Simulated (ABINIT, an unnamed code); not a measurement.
## A GW chain in ABINIT: H6PbCBr3N (Pm)

Aim: the G0W0 gap of H6PbCBr3N (Pm) on PBEsol, step by step.

Program: ABINIT 10.8.3. Level of theory: PBEsol and many-body steps on it, plane waves. Results are calculated unless marked as measured.

**1. The starting structure**

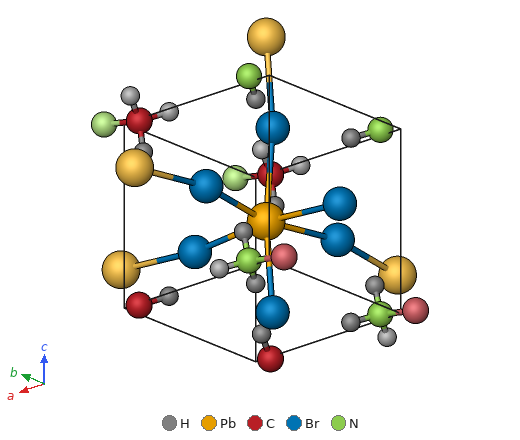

The starting structure, seen from a free direction (hydrogen grey, lead orange, carbon red, bromine blue, nitrogen green). Some periodic images of atoms are drawn too.

The cell and positions are those that the Materials Project relaxed with its own functionals (PBE, PBE+U or r2SCAN), kept fixed. Spin-orbit coupling is left out unless a step names it.

**2. Ground state**

This step: ABINIT 10.8.3; DFT, PBEsol, plane waves, norm-conserving pseudopotentials.

The ground-state density comes first.

Contents of run.abi:

```
acell 3*1.0 Angstrom
rprim 
  6.038531000000 -0.000000000000 -0.000000000000
  -0.000000000000 6.059680000000 0.000000000000
  -0.007679000000 0.000000000000 6.128174000000
ntypat 5
znucl 1 82 6 35 7
natom 12
typat 1 1 1 1 1 1 2 3 4 4 4 5
xred 
  0.218258000000 0.862101000000 0.968190000000
  0.177786000000 0.000000000000 0.198636000000
  0.825095000000 0.851944000000 0.061619000000
  0.869341000000 0.000000000000 0.811715000000
  0.825095000000 0.148056000000 0.061619000000
  0.218258000000 0.137899000000 0.968190000000
  0.475266000000 0.500000000000 0.477994000000
  0.897311000000 0.000000000000 0.988520000000
  0.430028000000 0.500000000000 0.972748000000
  0.434852000000 0.000000000000 0.512708000000
  0.966538000000 0.500000000000 0.440736000000
  0.140606000000 0.000000000000 0.032465000000
pp_dirpath "pseudos"
pseudos "H.upf, Pb.upf, C.upf, Br.upf, N.upf"
ecut 37
ngkpt 4 4 4
nshiftk 1
shiftk 0 0 0
kptopt 1
chksymbreak 0
nband 54
occopt 1
tolvrs 1e-08
nstep 60
prtwf 0
optforces 0
optstress 0
indata_prefix "in"
outdata_prefix "out"
tmpdata_prefix "tmp"
```

Launch:

```console
OMP_NUM_THREADS=1 mpirun -n 4 abinit run.abi > log
```

Numbers of over 12 decimals in the logs are rounded to 6 here.

The log of the run:

```text
.Version 10.8.3 of ABINIT. v10.8.2 released Aug 2026.

 Symmetries : space group Pm (#  6); Bravais mP (primitive monocl.)
================================================================================
 Values of the parameters that define the memory need of the present run
     intxc =       0    ionmov =       0      iscf =       7    lmnmax =       6
     lnmax =       6     mgfft =      64  mpssoang =       3    mqgrid =    3171
     natom =      12  nloc_mem =       1    nspden =       1   nspinor =       1
    nsppol =       1      nsym =       2    n1xccc =    2501    ntypat =       5
    occopt =       1   xclevel =       2
-    mband =          54        mffmem =           1         mkmem =           8
       mpw =       16281          nfft =      262144          nkpt =          30
================================================================================
  Rough estimation (10% accuracy) of disk space for files :
================================================================================

--------------------------------------------------------------------------------
------------- Echo of variables that govern the present computation ------------
--------------------------------------------------------------------------------
 -outvars: echo values of preprocessed input variables --------
            acell      1.8897261259E+00  1.8897261259E+00  1.8897261259E+00 Bohr

      chksymbreak           0
             ecut      3.70000000E+01 Hartree
-          fftalg         312

              ixc     -116133
              kpt      0.00000000E+00  0.00000000E+00  0.00000000E+00
                       2.50000000E-01  0.00000000E+00  0.00000000E+00
                       5.00000000E-01  0.00000000E+00  0.00000000E+00
                       0.00000000E+00  2.50000000E-01  0.00000000E+00
                       2.50000000E-01  2.50000000E-01  0.00000000E+00
                       5.00000000E-01  2.50000000E-01  0.00000000E+00
                       0.00000000E+00  5.00000000E-01  0.00000000E+00
                       2.50000000E-01  5.00000000E-01  0.00000000E+00
                       5.00000000E-01  5.00000000E-01  0.00000000E+00
   [... 19 further rows ...]
                       2.50000000E-01  5.00000000E-01  5.00000000E-01
                       5.00000000E-01  5.00000000E-01  5.00000000E-01
         kptrlatt        4    0    0      0    4    0      0    0    4
          kptrlen      4.56446792E+01
P           mkmem           8
            natom          12
            nband          54
            ngfft          64      64      64
             nkpt          30
            nstep          60
             nsym           2
           ntypat           5
              occ      2.000000  2.000000  2.000000  2.000000  2.000000  2.000000
                       2.000000  2.000000  2.000000  2.000000  2.000000  2.000000
                       2.000000  2.000000  2.000000  2.000000  2.000000  2.000000
                       2.000000  2.000000  2.000000  2.000000  2.000000  2.000000
                       2.000000  2.000000  2.000000  2.000000  2.000000  2.000000
                       2.000000  2.000000  2.000000  2.000000  2.000000  2.000000
                       2.000000  2.000000  2.000000  2.000000  2.000000  2.000000
                       2.000000  2.000000  0.000000  0.000000  0.000000  0.000000
                       0.000000  0.000000  0.000000  0.000000  0.000000  0.000000
        optforces           0
        optstress           0
            prtwf           0
            rprim      6.0385310000E+00 -0.0000000000E+00 -0.0000000000E+00
[...]
spgroup           6

           tolvrs      1.00000000E-08

             xred      2.1825800000E-01  8.6210100000E-01  9.6819000000E-01
[...]
znucl        1.00000   82.00000    6.00000   35.00000    7.00000

================================================================================

 chkinp: Checking input parameters for consistency.

================================================================================
== DATASET  1 ==================================================================
-   mpi_nproc: 4, omp_nthreads: 1 (-1 if OMP is not activated)

--- !DatasetInfo
iteration_state: {dtset: 1, }
dimensions: {natom: 12, nkpt: 30, mband: 54, nsppol: 1, nspinor: 1, nspden: 1, mpw: 16281, }
cutoff_energies: {ecut:  37.0, pawecutdg:  -1.0, }
electrons: {nelect:   8.80000000E+01, charge:   0.00000000E+00, occopt:   1.00000000E+00, tsmear:   1.00000000E-02, }

 Real(R)+Recip(G) space primitive vectors, cartesian coordinates (Bohr,Bohr^-1):
 R(1)= 11.4111698  0.0000000  0.0000000  G(1)=  0.0876334  0.0000000  0.0001098
 R(2)=  0.0000000 11.4511356  0.0000000  G(2)=  0.0000000  0.0873276  0.0000000
 R(3)= -0.0145112  0.0000000 11.5805705  G(3)=  0.0000000  0.0000000  0.0863515
 Unit cell volume ucvol=  1.5132430E+03 bohr^3
 Angles (23,13,12)=  9.00000000E+01  9.00717953E+01  9.00000000E+01 degrees

 getcut: wavevector=  0.0000  0.0000  0.0000  ngfft=  64  64  64
         ecut(hartree)=     37.000   => boxcut(ratio)=   2.01829

--- Pseudopotential description ------------------------------------------------
- H Generated using ONCVPSP code by D. R. Hamann
-  1.00000   1.00000  180301                  znucl, zion, pspdat
[...]
_setup2: Arith. and geom. avg. npw (full set) are   16267.391   16267.385

================================================================================

--- !BeginCycle
iteration_state: {dtset: 1, }
solver: {iscf: 7, nstep: 60, nline: 4, wfoptalg: 0, }
tolerances: {tolvrs: 1.00E-08, }

     iter   Etot(hartree)      deltaE(h)  residm     vres2
 ETOT  1  -633.41609146618    -6.334E+02 2.749E+00 1.487E+03
 ETOT  2  -635.42611502969    -2.010E+00 4.131E-02 1.437E+02
 ETOT  3  -635.45609548678    -2.998E-02 8.555E-03 3.943E+01
 ETOT  4  -635.45858764870    -2.492E-03 5.263E-03 8.938E+00
 ETOT  5  -635.45879113879    -2.035E-04 2.567E-03 3.435E+00
 ETOT  6  -635.45895568817    -1.645E-04 2.169E-03 1.114E+00
 ETOT  7  -635.45898581128    -3.012E-05 7.755E-04 5.126E-02
 ETOT  8  -635.45898758344    -1.772E-06 9.253E-04 3.110E-03
 ETOT  9  -635.45898773115    -1.477E-07 3.904E-04 3.178E-04
 ETOT 10  -635.45898774894    -1.779E-08 4.351E-04 3.565E-05
 ETOT 11  -635.45898774991    -9.643E-10 4.315E-04 1.009E-05
 ETOT 12  -635.45898775034    -4.324E-10 4.804E-04 1.763E-06
 ETOT 13  -635.45898775038    -3.990E-11 4.100E-04 4.826E-07
 ETOT 14  -635.45898775038     4.320E-12 3.980E-04 3.826E-08
 ETOT 15  -635.45898775038    -3.070E-12 2.991E-04 3.994E-09

 At SCF step   15       vres2   =  3.99E-09 < tolvrs=  1.00E-08 =>converged.

--- !ResultsGS
iteration_state: {dtset: 1, }
comment   : Summary of ground state results
lattice_vectors:
- [ 11.4111698,  -0.0000000,  -0.0000000, ]
- [ -0.0000000,  11.4511356,   0.0000000, ]
- [ -0.0145112,   0.0000000,  11.5805705, ]
lattice_lengths: [  11.41117,   11.45114,   11.58058, ]
lattice_angles: [ 90.000,  90.072,  90.000, ] # degrees, (23, 13, 12)
lattice_volume:   1.5132430E+03
convergence: {deltae: -3.070E-12, res2:  3.994E-09, residm:  2.991E-04, diffor:  0.000E+00, }
etotal    :  -6.35458988E+02
entropy   :   0.00000000E+00
fermie    :   1.28454767E-02
cartesian_stress_tensor: null
pressure_GPa: null
xred      :
- [  2.1826E-01,   8.6210E-01,   9.6819E-01,  H]
- [  1.7779E-01,   0.0000E+00,   1.9864E-01,  H]
- [  8.2510E-01,   8.5194E-01,   6.1619E-02,  H]
- [  8.6934E-01,   0.0000E+00,   8.1172E-01,  H]
- [  8.2510E-01,   1.4806E-01,   6.1619E-02,  H]
- [  2.1826E-01,   1.3790E-01,   9.6819E-01,  H]
- [  4.7527E-01,   5.0000E-01,   4.7799E-01, Pb]
- [  8.9731E-01,   0.0000E+00,   9.8852E-01,  C]
- [  4.3003E-01,   5.0000E-01,   9.7275E-01, Br]
- [  4.3485E-01,   0.0000E+00,   5.1271E-01, Br]
- [  9.6654E-01,   5.0000E-01,   4.4074E-01, Br]
- [  1.4061E-01,   0.0000E+00,   3.2465E-02,  N]
cartesian_forces: null
force_length_stats: {min: null, max: null, mean: null, }

 Integrated electronic density in atomic spheres:
 ------------------------------------------------
 Atom  Sphere_radius  Integrated_density
[...]
================================================================================

 ----iterations are completed or convergence reached----

 Mean square residual over all n,k,spin=   71.862E-08; max=  29.914E-05
 reduced coordinates (array xred) for   12 atoms
[...]
0.897311000000      0.000000000000      0.988520000000
       0.430028000000      0.500000000000      0.972748000000
       0.434852000000      0.000000000000      0.512708000000
       0.966538000000      0.500000000000      0.440736000000
       0.140606000000      0.000000000000      0.032465000000
 rms dE/dt=  0.0000E+00; max dE/dt=  0.0000E+00; dE/dt below (all hartree)
    1       0.000000000000      0.000000000000      0.000000000000
    2       0.000000000000      0.000000000000      0.000000000000
    3       0.000000000000      0.000000000000      0.000000000000
    4       0.000000000000      0.000000000000      0.000000000000
    5       0.000000000000      0.000000000000      0.000000000000
    6       0.000000000000      0.000000000000      0.000000000000
    7       0.000000000000      0.000000000000      0.000000000000
    8       0.000000000000      0.000000000000      0.000000000000
    9       0.000000000000      0.000000000000      0.000000000000
   10       0.000000000000      0.000000000000      0.000000000000
[...]
cartesian coordinates (angstrom) at end:
[...]
8      5.410849     0.000000     6.057823
    9      2.589268     3.029840     5.961169
   10      2.621930     0.000000     3.141964
   11      5.833085     3.029840     2.700907
   12      0.848804     0.000000     0.198951
 length scales=  1.889726125908  1.889726125908  1.889726125908 bohr
              =  1.000000000000  1.000000000000  1.000000000000 angstroms
 prteigrs : about to open file out_EIG
 Fermi (or HOMO) energy (hartree) =   0.01285   Average Vxc (hartree)=  -0.29122
 Eigenvalues (hartree) for nkpt=  30  k points:
 kpt#   1, nband= 54, wtk=  0.01563, kpt=  0.0000  0.0000  0.0000 (reduced coord)
  -5.10515   -2.96050   -2.96030   -2.95967   -2.18588   -2.18498   -2.18400   -2.18361
  -2.18253   -2.18175   -2.18080   -2.18073   -2.17814   -2.17810   -2.17215   -2.17048
  -2.17044   -2.16574   -2.16574   -0.69727   -0.58832   -0.58743   -0.58544   -0.58472
  -0.58451   -0.49800   -0.48302   -0.47196   -0.44207   -0.31222   -0.30696   -0.23865
  -0.23322   -0.15617   -0.15548   -0.11020   -0.10942   -0.10440   -0.04532   -0.04251
  -0.04011   -0.03610   -0.02511   -0.02443    0.16198    0.20282    0.20595    0.22426
   0.22742    0.23433    0.23578    0.26999    0.27615    0.29252
 prteigrs : prtvol=0 or 1, do not print more k-points.

--- !EnergyTerms
iteration_state     : {dtset: 1, }
comment             : Components of total free energy in Hartree
kinetic             :  3.11206625204985E+02
hartree             :  2.43216434336051E+02
xc                  : -1.06966114845965E+02
Ewald energy        : -2.69920463035056E+02
psp_core            :  7.76287292691424E+00
local_psp           : -6.67110527842982E+02
non_local_psp       : -1.53647814494328E+02
total_energy        : -6.35458987750380E+02
total_energy_eV     : -1.72917199591557E+04
band_energy         : -1.08106319447857E+02

== END DATASET(S) ==============================================================
================================================================================

 -outvars: echo values of variables after computation  --------
           etotal     -6.3545898775E+02
            nband          54
             nkpt          30
          spgroup           6
 [... the other variables as echoed above ...]

 Calculation completed.
```

Elapsed: 6.2 min, on 4 MPI ranks of Arm Neoverse V2, shared host; peak memory 0.89 GiB; 25 min of CPU time.

This step gave:

```yaml
total_energy: -17291.7200 eV
gap: 2.005 eV
k_of_the_valence_top: 0.5, 0.5, 0.5
k_of_the_conduction_bottom: 0.5, 0.5, 0.5
least_direct_gap: 2.005 eV
```

The gap is direct, at (0.500, 0.500, 0.500).

[end of part 1 of 3]

[Paths, hosts, dates, memory and timing lines, banners, echoed tables and standing remarks are left out of the program output.]

[Logs are printed without paths, hosts, clocks, repeated set-up lines and the standing remarks that a program may print on its own settings, such as how far it seeks lower states.]

[Runs of the session that timed out or met a known fault of the program may be left out.]

[Hosts, paths, dates, database ids (printed as entryN), source tags and the programs' standing remarks are cut or masked in the printed files.]

[G0W0 gaps are taken among the corrected bands and points alone; a level outside them can change the order at an edge.]

[Where the unnamed code stands beside ABINIT at settings called matched, ABINIT's density can come from a denser mesh and the files from another edition; pairs whose starting gaps differed by over 0.03 eV were left out, so agreement reads better than it is.]
